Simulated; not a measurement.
# Li5SbO5 (C2/m): V_Li (site 1), q = +1, part 2 of 2

Aim: the structure, spin and electronic states of V_Li (site 1) in Li5SbO5 (C2/m) with charge +1. The model is a cell of 88 host atoms with 1 Li taken out.

Plane-wave PAW DFT, PBEsol; relaxation and single points of a defect supercell at fixed charge in a uniform background.

So far: The structure; Geometry, PBEsol.

## 2. Geometry, PBEsol (continued)

Level of this step: plane-wave PAW DFT, PBEsol; relaxation of all atoms of a defect supercell at fixed charge in a uniform background.

Relaxation path:

| step | energy less that of the first step (eV) | largest force component (eV/Å) |
| --- | --- | --- |
| 1 | 0.0000 | 2.6193 |
| 2 | -1.1327 | 0.9108 |
| 3 | -1.4940 | 0.1479 |
| 4 | -1.5107 | 0.0540 |
| 5 | -1.5128 | 0.0332 |
| 6 | -1.5132 | 0.0163 |
| 7 | -1.5135 | 0.0058 |
| 8 | -1.5136 | 0.0068 |
| 9 | -1.5137 | 0.0071 |
| 10 | -1.5137 | 0.0045 |
| 11 | -1.5137 | 0.0042 |
| 12 | -1.5138 | 0.0082 |
| 13 | -1.5140 | 0.0203 |
| 14 | -1.5138 | 0.0432 |
| 15 | -1.5148 | 0.0066 |

Relaxation step 14 was tried and not accepted.

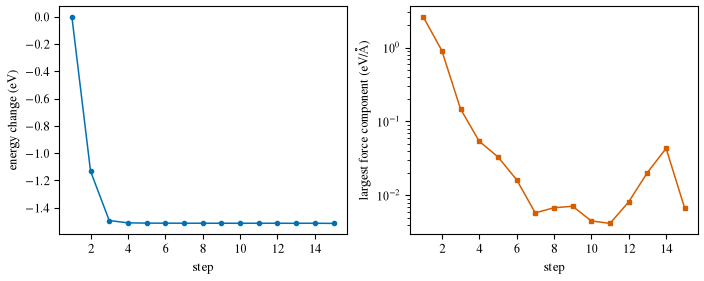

Energy and largest force along the relaxation.

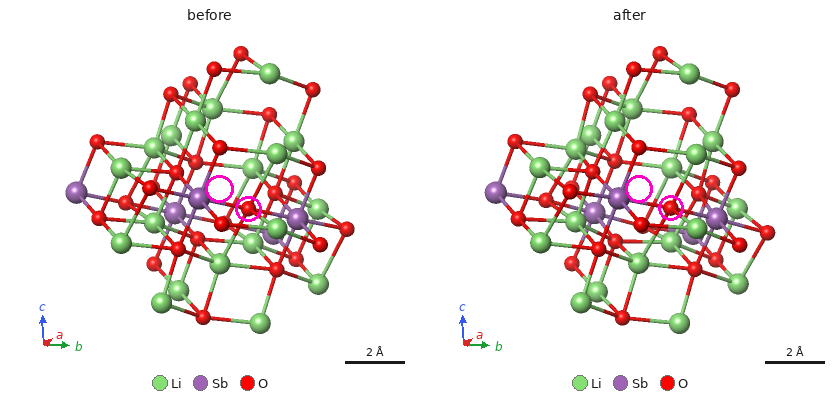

Before and after: the atoms that start within 5 Å of the centre. O84, which moves most, is ringed if it is among them. A ring with no atom in it marks the empty centre.

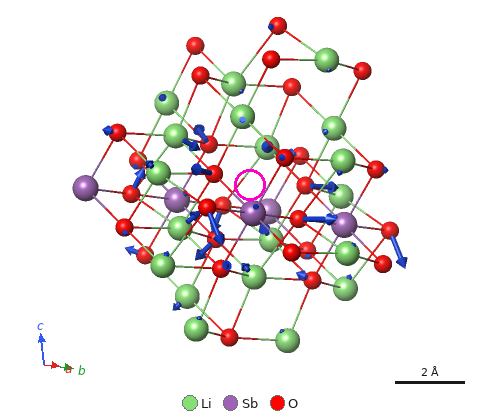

Displacements in the relaxation from the typed sites near the centre, exaggerated, the mean shift taken out; the longest in the cell stands for 0.19 Å. A ring marks the centre wherever it is empty.

The atoms that moved most (Å, from the sites as typed, ahead of the random displacement, the mean shift of all atoms taken out):

| atom | dx | dy | dz | length |
| --- | --- | --- | --- | --- |
| O84 | 0.187 | -0.001 | 0.021 | 0.188 |
| O19 | 0.099 | -0.002 | -0.125 | 0.160 |
| O66 | 0.026 | -0.154 | 0.012 | 0.157 |
| O44 | 0.026 | 0.147 | 0.008 | 0.149 |
| O86 | -0.117 | 0.048 | 0.058 | 0.139 |
| O73 | -0.068 | -0.011 | -0.080 | 0.105 |
| O63 | 0.037 | 0.003 | 0.093 | 0.100 |
| O41 | -0.026 | -0.002 | -0.093 | 0.097 |

The largest force component ends at 0.0066 eV/Å, within the tolerance of 0.02 eV/Å. The energy fell by 1.51 eV, counted from the randomly displaced start.

Neighbours of the ideal centre at the end:

| atom | distance (Å) |
| --- | --- |
| O73 | 2.104 |
| O86 | 2.201 |
| O44 | 2.202 |
| O66 | 2.212 |
| O84 | 2.392 |
| Li47 | 2.536 |
| Li25 | 2.541 |
| Li60 | 2.577 |
| Li38 | 2.593 |

## 3. Levels and charges at this geometry

The relaxed structure is kept and the sampling changed to a 2×2×2 shifted mesh. This run also reports how far each state near the gap is spread.

The sampling is now a 2×2×2 shifted mesh.

Contents of qp1.point/input.yaml:

```yaml
crystal:
  checkpoint: "../qp1.relax_smeared.run"
  host: checkpoint
total_charge: 1
basis:
  ecutwfc: 420
  xc_grid: 2
hamiltonian:
  xc: pbesol
kpoints:
  mp_grid: { grid: [2, 2, 2], shift: [0.5, 0.5, 0.5] }
scf:
  occupations: { method: fermi_dirac, width: 0.01 }
  max_iter: 80
output:
  forces: true
  eigenvalues: true
  charged_corrections:
    epsilon: [3.28, 3.42, 3.24]
    static_epsilon: [[14.06, 0.0, 0.71], [0.0, 11.71, 0.0], [0.71, 0.0, 10.3]]
    defect_position: [0.655726, 0.655726, 0.569986]
  eigenstates: { localisation: true }
  populations: true
  band_densities: [{ bands: [v1, v1] }, { bands: [c1, c1] }]
  write_density: true
  write_potential: true
  volumetric_format: npy
checkpoint:
  read: "../qp1.relax_smeared.run"
  write: "../qp1.point.run"
  compress: false
  write_wavefunctions: false
  write_every: 100000
```

Command:

```bash
$ dft run input.yaml --threads 4 --pin off --max-ram 7536MiB --backend cpu --events-out ev --progress --plain --runs-dir out
```

Numbers of over 12 decimals in the logs are rounded to 6 here.

The program printed:

```text
[...]
crystal.checkpoint: the structure is that of <dir>, a `relax` run, at its step 15: its result, under pbesol at a charge of 1 e; 87 atoms read, 0 with a starting moment; crystal.structure_sha256 for this input is
[...]
Crystal: 87 atoms, lattice volume = 855.080 Å³
Basis set: ecut = 420 eV, 16739 PW (Γ), exchange–correlation on 144×144×160 points (8 copies of the dense FFT grid, shifted against one another)
Bands: 325, of which v1, the nominal top of the filled ones, is band 238 counted from 1 (237 counted from 0)
Symmetry: 1 space group operations
[...]
k-points: 4 of 8 (time reversal used)
[...]
Stability of the state it starts from, as read at its close in the unpolarized treatment: not read negative (Ritz values of 1 − χ₀K, real part plus size of imaginary part, from 1.0 to 1.2, by its mixing steps under no symmetry)
[...]
iter 1 solved again at ethr=7.55e-5 eV; its pass at ethr=3.10e-3 eV (dr2=3.59e-1 eV) is discarded
[...]
SCF iter  16: F=-81682.302259 eV  HF=-81682.302259 eV  |F-HF|=6.47e-8  |Δ(HF+E_count)|=   1.05e-8  Δρ=2.54e-6  dr2=7.22e-8  ethr=2.10e-11  ⟨swp⟩=17.2  Hψ=8955  notcnv=0
SCF 1 converged in 16 iterations: F = -81682.302259 eV  dr2 = 7.22e-8
[...]
SCF converged after 16 iterations
Free energy (F): -81682.302259 eV
[...]
Internal energy: -81682.280649 eV  (E = F + TS)
E sigma→0 (E₀):  -81682.291454 eV
Entropy (-TS):   -0.021610 eV (-0.248 meV/atom)
Fermi energy:    4.730690 eV
[...]
--- Forces (eV/Å), atoms counted from 1 ---
  atom   1  Li     0.00210058     0.00019400     0.01786583
  atom   2  Li     0.00125122     0.00138518     0.00357606
  [... 22 atoms left out ...]
  atom  25  Li    -0.00253514    -0.00540035     0.01150242
  [... 12 atoms left out ...]
  atom  38  Li     0.01480977    -0.01454448    -0.02425900
  [... 5 atoms left out ...]
  atom  44  O      0.04826737     0.00518446    -0.01012388
  [... 2 atoms left out ...]
  atom  47  Li    -0.00430721     0.00236822     0.00849552
  [... 12 atoms left out ...]
  atom  60  Li     0.02238443     0.01549273    -0.01662422
  [... 5 atoms left out ...]
  atom  66  O      0.04075464    -0.00058127    -0.00696140
  atom  67  Li    -0.00636694    -0.00055524     0.00867567
  [... 5 atoms left out ...]
  atom  73  O     -0.06395072    -0.00343803     0.03985172
  [... 10 atoms left out ...]
  atom  84  O     -0.01594214    -0.00601400     0.02357911
  [... 1 atom left out ...]
  atom  86  O     -0.03030220    -0.00515120    -0.06241032
  [... 1 atom left out ...]
  max |Σ_I F_I| component: 1.55e-4 eV/Å
--- Charged-cell corrections in eV (Makov–Payne, q = +1.000 e, ε = [3.280, 3.420, 3.240] of the electrons, [[14.060, 0.000, 0.710], [0.000, 11.710, 0.000], [0.710, 0.000, 10.300]] with the ions) ---
[...]
F Makov-Payne    = n/a  (the rows are of the electrons' constant alone; dft place-levels tells what screens the charge)
[...]
--- Band table (eV) ---
[...]
[... further k-points left out ...]
--- Löwdin populations: 87 sites ---
  site symbol       q [e]
     0     Li      2.2556
     1     Li      2.2415
  [... 22 atoms left out ...]
    24     Li      2.2588
  [... 12 atoms left out ...]
    37     Li      2.2550
  [... 5 atoms left out ...]
    43      O      7.0238
  [... 2 atoms left out ...]
    46     Li      2.2592
  [... 12 atoms left out ...]
    59     Li      2.2538
  [... 5 atoms left out ...]
    65      O      7.0255
    66     Li      2.2539
  [... 5 atoms left out ...]
    72      O      7.0097
  [... 10 atoms left out ...]
    83      O      6.9098
  [... 1 atom left out ...]
    85      O      6.9828
  [... 1 atom left out ...]
  spilling = 0.009208 (of n_electrons = 476.000000)
--- Band densities, each state counted as filled ---
  window                                       electrons  max residual (eV)  cut levels
  bands: [v1, v1]                               2.000000             2.4e-9           0
  bands: [c1, c1]                               2.000000             9.8e-8           0
```

The job ended after 2.6 min (4 threads of Arm Neoverse V1, shared host; peak memory 5 GiB; 9 min of CPU time).

Under PBEsol at a 2×2×2 shifted mesh the largest force component on this structure is 0.08 eV/Å.

From eigenstates.tsv, first k-point; energies on the run's zero. The participation number counts the atoms that a state is spread over, of 87; bands count from 0.

| spin | band | energy (eV) | occupation | participation | largest share on | share |
| --- | --- | --- | --- | --- | --- | --- |
| both | 232 | 4.644 | 2.00 | 25.3 | O74 | 0.10 |
| both | 233 | 4.651 | 2.00 | 16.4 | O30 | 0.10 |
| both | 234 | 4.678 | 1.99 | 19.0 | O41 | 0.09 |
| both | 235 | 4.681 | 1.99 | 18.6 | O84 | 0.09 |
| both | 236 | 4.715 | 1.67 | 35.3 | O75 | 0.05 |
| both | 237 | 4.731 | 1.01 | 27.7 | O63 | 0.07 |
| both | 238 | 4.780 | 0.01 | 19.7 | O19 | 0.09 |
| both | 239 | 8.438 | 0.00 | 59.1 | Sb6 | 0.04 |
| both | 240 | 8.791 | 0.00 | 54.1 | Sb17 | 0.04 |
| both | 241 | 8.830 | 0.00 | 46.6 | Sb6 | 0.05 |
| both | 242 | 9.090 | 0.00 | 42.8 | Sb61 | 0.05 |

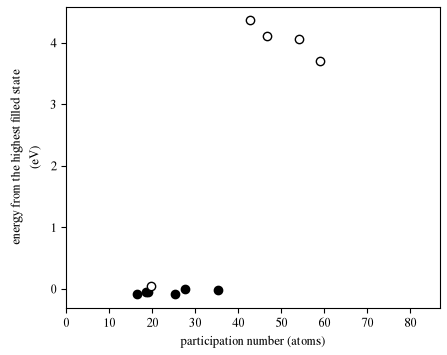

States next to the filling edge at the first k-point: energy against spread. Filled marks are occupied, open marks empty.

Valence electrons by atom (Löwdin), nearest atoms first, with the excess over far atoms of the same element, which can also hold differences between inequivalent host sites (the log counts sites from 0):

| atom | distance from the centre (Å) | electrons | excess |
| --- | --- | --- | --- |
| O73 | 2.10 | 7.010 | -0.021 |
| O86 | 2.20 | 6.983 | -0.048 |
| O44 | 2.20 | 7.024 | -0.007 |
| O66 | 2.21 | 7.026 | -0.005 |
| O84 | 2.39 | 6.910 | -0.121 |
| Li47 | 2.54 | 2.259 | 0.003 |
| Li25 | 2.54 | 2.259 | 0.003 |
| Li60 | 2.58 | 2.254 | -0.002 |

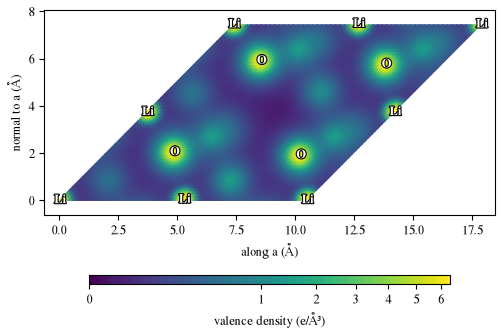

Valence density in the ab plane at fractional z = 0.570, through the centre, with atoms of Li and O within 0.45 Å of it. It is the smooth field of the valence electrons, not physical close to the nuclei. The colour scale is stretched toward low values.

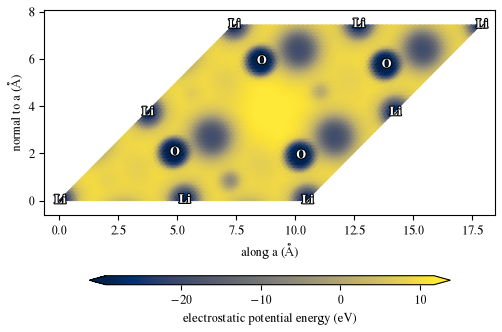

Electrostatic potential energy in the ab plane at fractional z = 0.570, through the centre, with atoms of Li and O within 0.45 Å of it. With pseudopotentials it is smooth inside the atoms' cores, unlike the true potential.

From the caveats of place-levels on the PBEsol run of this state at a 2×2×2 shifted mesh, each cut to its opening words:

- charge +1: it parts from the run at its places by a charge that spreads by about 3.4 Å along one vector (1.3 Å or more is wide), by its potential at epsilon [3.28, 3.42, [...]
- charge +1: its displacements don't fall off away from the defect: farther atoms stand 0.017 Å off the host's places

## 4. Results

| Item | Value |
| --- | --- |
| charge | +1 |
| total moment | none, the run has no spin polarisation |
| energy over the lowest state of this charge, uncorrected | 0.03 eV |
| energy gained in the first finished relaxation of this state as set up | 1.51 eV, from the randomly displaced start |
| largest displacement from the ideal sites | 0.19 Å |
| atoms nearest to the centre | O 2.10, O 2.20, O 2.20, O 2.21, O 2.39, Li 2.54, Li 2.54, Li 2.58, Li 2.59 Å |
| states at the filling edge | filled in part |

What this shows: At charge +1 the cell relaxes by 1.51 eV from its start (a figure that depends in part on that start) in its first finished relaxation; after the last one (PBEsol) atoms stand up to 0.19 Å from the ideal sites. place-levels (PBEsol) holds charge +1 at 2 μB (lowest) and 0 μB (0.02 eV over the lowest), and puts (+1/0) at 0.00 eV (with band filling) above the valence top, with a gap of 3.13 eV. Another run of this charge, with another spin or start, lies 0.03 eV lower under PBEsol at a 2×2×2 shifted mesh, a margin that sampling or further relaxation can turn. The energy fell by 1.515 eV from the randomly displaced start; against the sites as typed, O84 ends farthest off, by 0.19 Å, once the mean shift is taken out. Under PBEsol at a 2×2×2 shifted mesh, some levels at the filling edge are filled in part, under a smearing of 0.01 eV. Fixed occupations did not converge here, and a width of 0.01 eV did. What this leaves open: the images are only 8.1 Å apart; PBEsol makes the gap too small and tends to spread out bound carriers; spin–orbit coupling, which can matter with heavy atoms, is left out.

[Logs are printed without paths, hosts, clocks, repeated set-up lines and the standing remarks that a program may print on its own settings, such as how far it seeks lower states.]

[Hosts, paths, dates, database ids (printed as entryN), source tags and the programs' standing remarks are cut or masked in the printed files.]

[A defect's name tells the site on which it was built; relaxed atoms can leave that site.]

[For some hosts the program warned that the k-mesh of the response run may be too coarse for force constants and the static dielectric constant; such warnings are not shown here.]
